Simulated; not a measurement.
## C (Fd-3m): Hf_C, q = +1

Aim: the structure, spin and electronic states of Hf_C in C (Fd-3m) with charge +1. The model is a cell of 128 host atoms with 1 C taken out and 1 Hf put in.

Program: an electronic-structure code. Level of theory: plane-wave PAW DFT, PBEsol; relaxation and single points of a defect supercell at fixed charge in a uniform background. Results are calculated unless marked as measured.

In doubt: warnings of the run leave room for a lower electronic state, so energies may not be the lowest and differences between runs may mislead.

## 1. Set-up

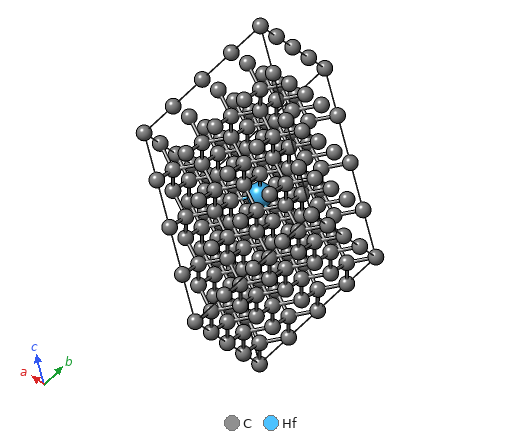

The starting structure, seen from a free direction (carbon grey, hafnium blue). Bonds to atoms that aren't drawn are left out. Some periodic images of atoms are drawn too.

The cell holds 128 atoms: 127 C and 1 Hf. Its edges and angles: a = 10.052 Å, b = 10.052 Å, c = 10.052 Å, α = 60.0°, β = 60.0°, γ = 60.0°. It derives from C (space group Fd-3m). Nearest the centre at fractional (0.500, 0.500, 0.500): Hf85 at 0.00 Å, C86 at 1.54 Å, C54 at 1.54 Å, C78 at 1.54 Å, C84 at 1.54 Å, C53 at 2.51 Å, C55 at 2.51 Å, C83 at 2.51 Å. The cell carries charge +1.

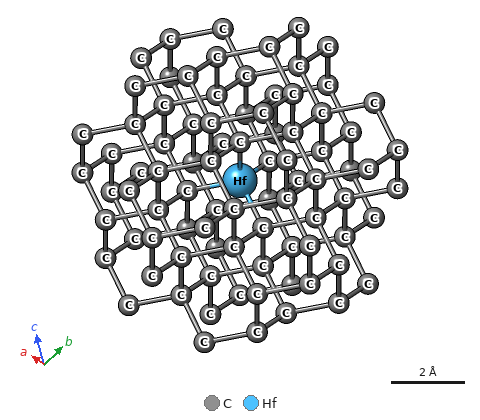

The atoms within 5 Å of the centre.

Screening for the image-charge correction: ε∞ = 5.87, ε0 = 5.87, from a response run on this crystal (DFPT, PBEsol) at that run's own cell.

The cell's shortest repeat is 10.1 Å.

The total moment is held at 1 μB.

## 2. Relaxation, PBEsol

Random displacements of about 0.05 Å break the site symmetry at the start, so that the relaxation can reach a distorted minimum if there is one. Forces are taken at one point at (¼, ¼, ¼). The cell holds 1 electron fewer than the neutral one, with a uniform background that keeps it neutral on the whole. The electron count is odd, so at least one spin is unpaired; this run locks the moment at 1 μB.

qp1_M1.relax/input.yaml reads:

```yaml
crystal:
  lattice:
    - [0.0, 7.10752372, 7.10752372]
    - [7.10752372, 0.0, 7.10752372]
    - [7.10752372, 7.10752372, 0.0]
  atoms:
    - { symbol: C, position: [0.0, 0.0, 0.0] }
    - { symbol: C, position: [0.0625, 0.0625, 0.0625] }
[... 19 atom lines left out ...]
    - { symbol: C, position: [0.0625, 0.5625, 0.5625] }
[... 1 atom line left out ...]
    - { symbol: C, position: [0.0625, 0.5625, 0.8125] }
[... 21 atom lines left out ...]
    - { symbol: C, position: [0.3125, 0.3125, 0.5625] }
    - { symbol: C, position: [0.25, 0.25, 0.75] }
    - { symbol: C, position: [0.3125, 0.3125, 0.8125] }
[... 3 atom lines left out ...]
    - { symbol: C, position: [0.3125, 0.5625, 0.3125] }
    - { symbol: C, position: [0.25, 0.5, 0.5] }
    - { symbol: C, position: [0.3125, 0.5625, 0.5625] }
    - { symbol: C, position: [0.25, 0.5, 0.75] }
    - { symbol: C, position: [0.3125, 0.5625, 0.8125] }
[... 2 atom lines left out ...]
    - { symbol: C, position: [0.25, 0.75, 0.25] }
    - { symbol: C, position: [0.3125, 0.8125, 0.3125] }
    - { symbol: C, position: [0.25, 0.75, 0.5] }
    - { symbol: C, position: [0.3125, 0.8125, 0.5625] }
    - { symbol: C, position: [0.25, 0.75, 0.75] }
[... 6 atom lines left out ...]
    - { symbol: C, position: [0.5625, 0.0625, 0.5625] }
[... 1 atom line left out ...]
    - { symbol: C, position: [0.5625, 0.0625, 0.8125] }
[... 3 atom lines left out ...]
    - { symbol: C, position: [0.5625, 0.3125, 0.3125] }
    - { symbol: C, position: [0.5, 0.25, 0.5] }
    - { symbol: C, position: [0.5625, 0.3125, 0.5625] }
    - { symbol: C, position: [0.5, 0.25, 0.75] }
    - { symbol: C, position: [0.5625, 0.3125, 0.8125] }
[... 1 atom line left out ...]
    - { symbol: C, position: [0.5625, 0.5625, 0.0625] }
    - { symbol: C, position: [0.5, 0.5, 0.25] }
    - { symbol: C, position: [0.5625, 0.5625, 0.3125] }
    - { symbol: Hf, position: [0.5, 0.5, 0.5] }
    - { symbol: C, position: [0.5625, 0.5625, 0.5625] }
    - { symbol: C, position: [0.5, 0.5, 0.75] }
    - { symbol: C, position: [0.5625, 0.5625, 0.8125] }
[... 1 atom line left out ...]
    - { symbol: C, position: [0.5625, 0.8125, 0.0625] }
    - { symbol: C, position: [0.5, 0.75, 0.25] }
    - { symbol: C, position: [0.5625, 0.8125, 0.3125] }
    - { symbol: C, position: [0.5, 0.75, 0.5] }
    - { symbol: C, position: [0.5625, 0.8125, 0.5625] }
[... 7 atom lines left out ...]
    - { symbol: C, position: [0.8125, 0.0625, 0.5625] }
[... 4 atom lines left out ...]
    - { symbol: C, position: [0.75, 0.25, 0.25] }
    - { symbol: C, position: [0.8125, 0.3125, 0.3125] }
    - { symbol: C, position: [0.75, 0.25, 0.5] }
    - { symbol: C, position: [0.8125, 0.3125, 0.5625] }
    - { symbol: C, position: [0.75, 0.25, 0.75] }
[... 2 atom lines left out ...]
    - { symbol: C, position: [0.8125, 0.5625, 0.0625] }
    - { symbol: C, position: [0.75, 0.5, 0.25] }
    - { symbol: C, position: [0.8125, 0.5625, 0.3125] }
    - { symbol: C, position: [0.75, 0.5, 0.5] }
[... 5 atom lines left out ...]
    - { symbol: C, position: [0.75, 0.75, 0.25] }
[... 4 atom lines left out ...]
    - { symbol: C, position: [0.8125, 0.8125, 0.8125] }
  host:
    repeats: [4, 4, 4]
    atoms:
      - { symbol: C, position: [0.0, 0.0, 0.0] }
      - { symbol: C, position: [0.25, 0.25, 0.25] }
total_charge: 1
basis:
  ecutwfc: 420
  xc_grid: 2
hamiltonian:
  xc: pbesol
  pseudopotentials: { kind: paw, paw: { folder: soft_1 }, xc_functional: pbe }
kpoints:
  mp_grid: { grid: [1, 1, 1], shift: [0.25, 0.25, 0.25] }
magnetization:
  spin_polarized: true
  initial_magnetization: 1
  spin_locking: { lock_magnetization: hard }
scf:
  occupations: { method: fixed }
  max_iter: 100
output:
  forces: true
  charged_corrections:
    epsilon: 5.87
    static_epsilon: 5.87
    defect_position: [0.5, 0.5, 0.5]
relax:
  f_tol: 0.02
  max_steps: 80
  random_displacement: { amplitude: 0.05, seed: 565 }
checkpoint:
  write: "../qp1_M1.relax.run"
  compress: false
  write_wavefunctions: true
  write_every: 100000
```

Launch:

```bash
$ dft run input.yaml --threads 4 --pin off --max-ram 7536MiB --backend cpu --events-out ev --progress --plain --runs-dir out
```

Numbers of over 12 decimals in the logs are rounded to 6 here.

The program printed:

```text
[... repeated set-up lines and file paths are left out, and long positions are rounded to six places ...]
Engine: dft, aarch64-unknown-linux-gnu
Pseudopotentials: kind: paw
Pseudopotential: C, paw, valence charge 4, recommended cutoff 420 eV (normal), soft_1/C.paw
Pseudopotential: Hf, paw, valence charge 26, recommended cutoff 420 eV (normal), soft_1/Hf.paw
Functional definition: PBEsol
  exchange = pbesol_x
  correlation = pbesol_c
Crystal: 128 atoms, lattice volume = 718.100 Å³
Basis set: ecut = 420 eV, 14163 PW (Γ), exchange–correlation on 144×144×144 points (8 copies of the dense FFT grid, shifted against one another)
Bands: 395, of which v1, the nominal top of the filled ones, is band 267 counted from 1 (266 counted from 0)
Symmetry: 1 space group operations
k-points: 1
Non-local potential: C, projectors of the file, l = 0: 2, l = 1: 2, l = 2: 1
Non-local potential: Hf, projectors of the file, l = 0: 3, l = 1: 2, l = 2: 2, l = 3: 3
PAW form: soft (Blöchl's): semilocal exchange-correlation on the pseudo side does not see the compensation charge
PAW frozen core: C, regenerated for the run's functional, and the local potential with it (the file was generated under x = pbe(κ = 0.804, μ = 0.219515), c = pbe(β = 0.066725))
PAW frozen core: Hf, regenerated for the run's functional, and the local potential with it (the file was generated under x = pbe(κ = 0.804, μ = 0.219515), c = pbe(β = 0.066725))
PAW one-centre angular grid: C, 110 points (default); XC on 64 Gauss nodes
PAW one-centre angular grid: Hf, 590 points (default); XC on 64 Gauss nodes
Initial density: superposition of atomic densities (chi_scale 0.1, normalization cell, long waves kept (reshape's long-wave potential 0.53 eV rms))
Starting moments: Σ|m| = 1 μB on 128 of 128 sites
Initial wavefunctions: pseudopotential atomic-orbital guess
Functional: x = pbesol(κ = 0.804, μ = 0.123457), c = pbesol(β = 0.046)
SCF iter   1: F=—  HF=-46993.490148 eV  |F-HF|=—  |Δ(HF+E_count)|=         —  Δρ=8.49e-2 (↑8.49e-2 ↓8.47e-2)  dr2=4.44e2  dr2_m=1.20e-2  M=1.000 μB ∫|m|=1.001 μB  β_m=0.30  ethr=3.10e-3  ⟨swp⟩=4.0  Hψ=2670  notcnv=0  defer=252
preconditioner: auto → Resta (q_TF=auto, 2.596 Å⁻¹)  ε∞=4.3  [insulator: Δε(μ)=0.375 eV  Ē_g=17.470 eV  n_scr=180 (ndim 8)  ℏωp=31.8 eV  f_vac=0.000  ε∞_Penn≈4.3]
spin=Collinear: Resta preconditioning applied to the charge; magnetization (m = ρ↑ − ρ↓) channel mixes plain (no charge-response kernel on spin).
SCF iter   2: F=—  HF=-46924.295784 eV  |F-HF|=—  |Δ(HF+E_count)|=    6.92e1  Δρ=5.49e-2 (↑5.49e-2 ↓5.45e-2)  dr2=8.46e1  dr2_m=1.03e-2  M=1.000 μB ∫|m|=1.006 μB  β_m=0.42  ethr=3.10e-3  ⟨swp⟩=4.0  Hψ=1390  notcnv=0  defer=252
SCF iter   3: F=—  HF=-46900.784266 eV  |F-HF|=—  |Δ(HF+E_count)|=    2.35e1  Δρ=2.60e-2 (↑2.60e-2 ↓2.58e-2)  dr2=1.83e1  dr2_m=1.52e-3  M=1.000 μB ∫|m|=1.026 μB  β_m=0.49  ethr=3.10e-3  ⟨swp⟩=3.0  Hψ=1774  notcnv=0  defer=251
SCF iter   4: F=—  HF=-46895.259832 eV  |F-HF|=—  |Δ(HF+E_count)|=    5.52e0  Δρ=1.17e-2 (↑7.73e-3 ↓1.17e-2)  dr2=2.30e0  dr2_m=1.02e-1  M=1.000 μB ∫|m|=1.066 μB  β_m=0.53  ethr=3.10e-3  ⟨swp⟩=4.0  Hψ=1109  notcnv=0  defer=252
SCF iter   5: F=—  HF=-46894.997740 eV  |F-HF|=—  |Δ(HF+E_count)|=   2.62e-1  Δρ=2.97e-3 (↑2.56e-3 ↓2.97e-3)  dr2=1.83e-1  dr2_m=3.04e-3  M=1.000 μB ∫|m|=1.049 μB  β_m=0.53  ethr=4.31e-4  ⟨swp⟩=2.5  Hψ=1252  notcnv=0  defer=252
SCF iter   6: F=—  HF=-46894.988150 eV  |F-HF|=—  |Δ(HF+E_count)|=   9.59e-3  Δρ=1.24e-3 (↑1.24e-3 ↓1.22e-3)  dr2=2.18e-2  dr2_m=1.55e-4  M=1.000 μB ∫|m|=1.053 μB  β_m=0.67  ethr=3.44e-5  ⟨swp⟩=3.0  Hψ=1091  notcnv=0  defer=253
SCF iter   7: F=—  HF=-46894.996952 eV  |F-HF|=—  |Δ(HF+E_count)|=   8.80e-3  Δρ=5.93e-4 (↑2.65e-4 ↓5.93e-4)  dr2=5.17e-3  dr2_m=4.20e-4  M=1.000 μB ∫|m|=1.054 μB  β_m=0.74  ethr=4.09e-6  ⟨swp⟩=3.0  Hψ=1090  notcnv=0  defer=253
SCF iter   8: F=—  HF=-46894.996865 eV  |F-HF|=—  |Δ(HF+E_count)|=   8.68e-5  Δρ=1.34e-4 (↑1.30e-4 ↓1.34e-4)  dr2=3.21e-4  dr2_m=4.28e-6  M=1.000 μB ∫|m|=1.055 μB  β_m=0.76  ethr=9.70e-7  ⟨swp⟩=2.0  Hψ=1327  notcnv=0  defer=253
SCF iter   9: F=—  HF=-46894.996991 eV  |F-HF|=—  |Δ(HF+E_count)|=   1.26e-4  Δρ=4.37e-5 (↑3.62e-5 ↓4.37e-5)  dr2=2.43e-5  dr2_m=8.60e-7  M=1.000 μB ∫|m|=1.056 μB  β_m=0.83  ethr=6.03e-8  ⟨swp⟩=2.0  Hψ=1081  notcnv=0  defer=253
SCF iter  10: F=—  HF=-46894.996996 eV  |F-HF|=—  |Δ(HF+E_count)|=   5.00e-6  Δρ=1.51e-5 (↑1.10e-5 ↓1.51e-5)  dr2=4.39e-6  dr2_m=1.63e-7  M=1.000 μB ∫|m|=1.056 μB  β_m=0.78  ethr=1.88e-9  ⟨swp⟩=4.0  Hψ=2189  notcnv=0
SCF iter  11: F=-46894.996996 eV  HF=-46894.996996 eV  |F-HF|=5.68e-8  |Δ(HF+E_count)|=   2.31e-7  Δρ=2.29e-6 (↑2.15e-6 ↓2.29e-6)  dr2=7.42e-8  dr2_m=3.53e-9  M=1.000 μB ∫|m|=1.056 μB  ethr=8.24e-10  ⟨swp⟩=3.0  Hψ=1785  notcnv=0
SCF 1 converged in 11 iterations: F = -46894.996996 eV  dr2 = 7.42e-8
  greatest PAW one-centre occupation: 0.996 electrons in one spin orbital (limit 2), on the Hf atom at site 84 (counted from 0), in its partial waves of l = 0
relax step   1: F+E_penalty+E_count = -46894.99699602 eV  Δ(F+E_penalty+E_count) = +0.000e0 eV  max|allowed force component| = 2.370e1 eV/Å  Δτ_max = 0.0000 Å  (11 SCF iters, dr2 threshold 1.00e-5 eV, accepted)
[... the SCF cycles and remarks between the steps are left out from here to the last step ...]
relax step   2: F+E_penalty+E_count = -46914.96471761 eV  Δ(F+E_penalty+E_count) = -1.997e1 eV  max|allowed force component| = 1.031e1 eV/Å  Δτ_max = 0.1949 Å  (9 SCF iters, dr2 threshold 1.00e-4 eV, accepted)
relax step   3: F+E_penalty+E_count = -46922.75192538 eV  Δ(F+E_penalty+E_count) = -7.787e0 eV  max|allowed force component| = 1.883e0 eV/Å  Δτ_max = 0.1957 Å  (7 SCF iters, dr2 threshold 1.00e-4 eV, accepted)
relax step   4: F+E_penalty+E_count = -46923.02785864 eV  Δ(F+E_penalty+E_count) = -2.759e-1 eV  max|allowed force component| = 1.280e0 eV/Å  Δτ_max = 0.2000 Å  (8 SCF iters, dr2 threshold 1.00e-4 eV, accepted)
relax step   5: F+E_penalty+E_count = -46923.22365828 eV  Δ(F+E_penalty+E_count) = -1.958e-1 eV  max|allowed force component| = 5.315e-1 eV/Å  Δτ_max = 0.0757 Å  (6 SCF iters, dr2 threshold 1.00e-4 eV, accepted)
relax step   6: F+E_penalty+E_count = -46923.31347981 eV  Δ(F+E_penalty+E_count) = -8.982e-2 eV  max|allowed force component| = 9.559e-1 eV/Å  Δτ_max = 0.2000 Å  (8 SCF iters, dr2 threshold 4.87e-5 eV, accepted)
relax step   7: F+E_penalty+E_count = -46923.38528331 eV  Δ(F+E_penalty+E_count) = -7.180e-2 eV  max|allowed force component| = 5.265e-1 eV/Å  Δτ_max = 0.0334 Å  (5 SCF iters, dr2 threshold 1.00e-4 eV, accepted)
relax step   8: F+E_penalty+E_count = -46923.31748801 eV  Δ(F+E_penalty+E_count) = +6.780e-2 eV  max|allowed force component| = 8.692e-1 eV/Å  Δτ_max = 0.1505 Å  (8 SCF iters, dr2 threshold 8.41e-5 eV, rejected (line search))
relax step   9: F+E_penalty+E_count = -46923.40120703 eV  Δ(F+E_penalty+E_count) = -1.592e-2 eV  max|allowed force component| = 3.587e-1 eV/Å  Δτ_max = 0.0551 Å  (10 SCF iters, accepted)
relax step  10: F+E_penalty+E_count = -46923.19994822 eV  Δ(F+E_penalty+E_count) = +2.013e-1 eV  max|allowed force component| = 2.037e0 eV/Å  Δτ_max = 0.1000 Å  (8 SCF iters, dr2 threshold 3.90e-5 eV, rejected (line search))
relax step  11: F+E_penalty+E_count = -46923.41278239 eV  Δ(F+E_penalty+E_count) = -1.158e-2 eV  max|allowed force component| = 2.095e-1 eV/Å  Δτ_max = 0.0477 Å  (10 SCF iters, accepted)
relax step  12: F+E_penalty+E_count = -46923.41354761 eV  Δ(F+E_penalty+E_count) = -7.652e-4 eV  max|allowed force component| = 8.789e-2 eV/Å  Δτ_max = 0.0239 Å  (6 SCF iters, dr2 threshold 1.50e-5 eV, accepted)
relax step  13: F+E_penalty+E_count = -46923.41573912 eV  Δ(F+E_penalty+E_count) = -2.192e-3 eV  max|allowed force component| = 2.779e-2 eV/Å  Δτ_max = 0.0105 Å  (8 SCF iters, dr2 threshold 1.36e-6 eV, accepted)
relax step  14: F+E_penalty+E_count = -46923.41580824 eV  Δ(F+E_penalty+E_count) = -6.911e-5 eV  max|allowed force component| = 2.252e-2 eV/Å  Δτ_max = 0.0014 Å  (5 SCF iters, accepted)
SCF iter   1: F=—  HF=-46923.416560 eV  |F-HF|=—  |Δ(HF+E_count)|=         —  Δρ=4.59e-5 (↑4.45e-5 ↓4.59e-5)  dr2=5.68e-5  dr2_m=4.31e-7  M=1.000 μB ∫|m|=1.092 μB  β_m=0.30  ethr=8.55e-8  ⟨swp⟩=4.0  Hψ=1495  notcnv=0  defer=244
SCF iter   2: F=—  HF=-46923.415839 eV  |F-HF|=—  |Δ(HF+E_count)|=   7.21e-4  Δρ=2.78e-5 (↑2.66e-5 ↓2.78e-5)  dr2=1.74e-5  dr2_m=2.38e-7  M=1.000 μB ∫|m|=1.092 μB  β_m=0.48  ethr=1.06e-8  ⟨swp⟩=2.0  Hψ=1337  notcnv=0  defer=240
SCF iter   3: F=—  HF=-46923.415835 eV  |F-HF|=—  |Δ(HF+E_count)|=   4.63e-6  Δρ=6.65e-6 (↑6.17e-6 ↓6.65e-6)  dr2=5.09e-7  dr2_m=3.39e-8  M=1.000 μB ∫|m|=1.092 μB  β_m=0.74  ethr=3.26e-9  ⟨swp⟩=3.0  Hψ=1085  notcnv=0  defer=241
iter 4 did not close the SCF: its close was put off for a magnetic moment that had not settled (scf_convergence_deferred on its scf_iter line)
SCF iter   4: F=-46923.415835 eV  HF=-46923.415835 eV  |F-HF|=2.54e-8  |Δ(HF+E_count)|=   8.23e-8  Δρ=1.28e-6 (↑1.28e-6 ↓1.27e-6)  dr2=2.76e-8  dr2_m=1.29e-9  M=1.000 μB ∫|m|=1.092 μB  β_m=0.76  ethr=1.88e-11  ⟨swp⟩=4.5  Hψ=1962  notcnv=0
SCF iter   5: F=-46923.415835 eV  HF=-46923.415835 eV  |F-HF|=1.65e-8  |Δ(HF+E_count)|=   3.25e-9  Δρ=5.30e-7 (↑4.56e-7 ↓5.30e-7)  dr2=5.46e-9  dr2_m=2.88e-10  M=1.000 μB ∫|m|=1.092 μB  ethr=5.18e-12  ⟨swp⟩=2.0  Hψ=1886  notcnv=0
SCF 15 converged in 5 iterations: F = -46923.415835 eV  dr2 = 5.46e-9
relax step  15: F+E_penalty+E_count = -46923.41583467 eV  Δ(F+E_penalty+E_count) = -2.643e-5 eV  max|allowed force component| = 3.035e-3 eV/Å  Δτ_max = 0.0007 Å  (5 SCF iters, accepted)
NSCF: frozen V_eff on 1 k-points
the band table was solved once a step of the walk had ended and its energy, with any forces and stress, was formed, with the checks that follow a solve (3679 applications of the Hamiltonian). They found nothing against the state; [...]
SCF converged after 5 iterations
Magnetization: 1.0000 μB (267.0000 up, 266.0000 down)
Absolute magnetization: 1.0965 μB (∫|ρ↑−ρ↓|, with the PAW one-centre terms)
Spin contamination: 0.0013 ħ² per cell (⟨S²⟩ above its minimum at these occupations)
Per-site moments (μB) at R_I (Å): [(3.146879314565448e-5, 0.633921), (0.00143404, 0.633657), (3.326162463882289e-5, 0.632673), [... 125 left out ...]
Free energy (F): -46923.415835 eV
Harris-Foulkes:  -46923.415835 eV  (|F-HF|=1.65e-8)
Internal energy: -46923.415835 eV  (E = F + TS)
E sigma→0 (E₀):  -46923.415835 eV
Fermi energy:    14.230233 (↑ 14.230233, ↓ 14.124694) eV
--- Per-component energies (eV) ---
  E_band       = 2399.845071
  E_kinetic    = 11904.384584
  E_local      = -15608.489824  (includes V_loc(G=0)·N_el)
  E_nonlocal   = 2988.827270
  E_hartree    = 5962.791406
  E_xc         = -6301.950742
  E_vxc        = -7734.977912  (∫ρ·V_xc dr)
  E_paw        = -19789.803326  (= ΣΔE_a)
  E_vpaw       = -1075.492230  (= ΣTr[D̂ρ^β])
  E_aug_tail   = 0.002686  (compensation charges beyond the density's cutoff)
  E_ewald      = -26083.108706
  E_core_change = 3.930818  (= ΣΔE_core)
  E_smearing   = -0.000000  (= −TS)
  E_closure    = -0.000000  (closes the sum)
  E_deformation_potential = 22.432640  (in the stress; not in F)
  Σ components = -46923.415835   (vs F -46923.415835, Δ=0.00e0)
--- Forces (eV/Å), atoms counted from 1 ---
  atom   1  C      0.00012251     0.00015605     0.00017979
  atom   2  C     -0.00004790    -0.00009518    -0.00036632
  [... 50 atoms left out ...]
  atom  53  C     -0.00012596     0.00000795    -0.00051133
  atom  54  C     -0.00033353     0.00131239    -0.00186799
  atom  55  C     -0.00029032    -0.00018182    -0.00035055
  [... 5 atoms left out ...]
  atom  61  C     -0.00031281     0.00011181     0.00106344
  [... 16 atoms left out ...]
  atom  78  C      0.00157879    -0.00191898     0.00160064
  atom  79  C     -0.00133288     0.00080017    -0.00090788
  [... 4 atoms left out ...]
  atom  84  C     -0.00152447     0.00154439    -0.00127092
  atom  85  Hf     0.00088341    -0.00165430     0.00303461
  atom  86  C      0.00040563    -0.00005969    -0.00006088
  atom  87  C      0.00033160     0.00073431     0.00016435
  [... 41 atoms left out ...]
  max |Σ_I F_I| component: 3.86e-5 eV/Å
--- Charged-cell corrections in eV (Makov–Payne, q = +1.000 e, ε = 5.870) ---
  F (periodic)     = -46923.415835  (uncorrected; the corrections below are reported, never added to it)
  E_corr1          = +0.395605  (monopole, q²α_M/2εL)
  F Makov-Payne    = -46923.020230  (F + E_corr1; no measured alignment; for a localised charge, not one spread in a band: unchecked)
  no potential alignment in this run, which stands beside a crystal: run the host's input off dft write-host-input, and read the two finished runs by dft place-levels (neither reads a slab, a wire or a sheet, whose cell leaves a vacuum)
--- Band table (eV) ---
  k-point 0 ↑: bands = ["-46.4013", "-16.0972", "-15.8960", "-15.6652", [... 387 left out ...] "24.8532", "24.8704", "24.8955", "24.9371"]
  k-point 0 ↓: bands = ["-46.3138", "-15.9167", "-15.7394", "-15.6193", [... 387 left out ...] "24.8625", "24.8841", "24.9039", "24.9455"]
--- Relaxed structure (15 steps of the walk, 13 accepted, 0 SCFs on fresh bases) ---
  F+E_penalty+E_count = -46923.41583467 eV   max|allowed force component| = 3.035e-3 eV/Å
  atoms:
    - { symbol: C, position: [0.000376, 0.000337, 4.8223184887772426e-5] }
    - { symbol: C, position: [0.062906, 0.062866, 0.062503] }
    [... 50 atoms left out ...]
    - { symbol: C, position: [0.238748, 0.505079, 0.502766] }
    - { symbol: C, position: [0.256065, 0.589498, 0.582362] }
    - { symbol: C, position: [0.242666, 0.503373, 0.755536] }
    [... 5 atoms left out ...]
    - { symbol: C, position: [0.241033, 0.760494, 0.500259] }
    [... 16 atoms left out ...]
    - { symbol: C, position: [0.589538, 0.255882, 0.582448] }
    - { symbol: C, position: [0.503398, 0.242609, 0.755569] }
    [... 4 atoms left out ...]
    - { symbol: C, position: [0.581992, 0.582034, 0.269532] }
    - { symbol: Hf, position: [0.478656, 0.478501, 0.491702] }
    - { symbol: C, position: [0.566866, 0.566820, 0.567380] }
    - { symbol: C, position: [0.500406, 0.500366, 0.751037] }
    [... 41 atoms left out ...]
```

The job ended after 9 min (4 threads of Arm Neoverse V1, shared host; peak memory 3.4 GiB).

(Continued in part 2 of 2.)

[Logs are printed without paths, hosts, clocks, repeated set-up lines and the standing remarks that a program may print on its own settings, such as how far it seeks lower states.]

[Hosts, paths, dates, database ids (printed as entryN), source tags and the programs' standing remarks are cut or masked in the printed files.]

[A defect's name tells the site on which it was built; relaxed atoms can leave that site.]

[For some hosts the program warned that the k-mesh of the response run may be too coarse for force constants and the static dielectric constant; such warnings are not shown here.]
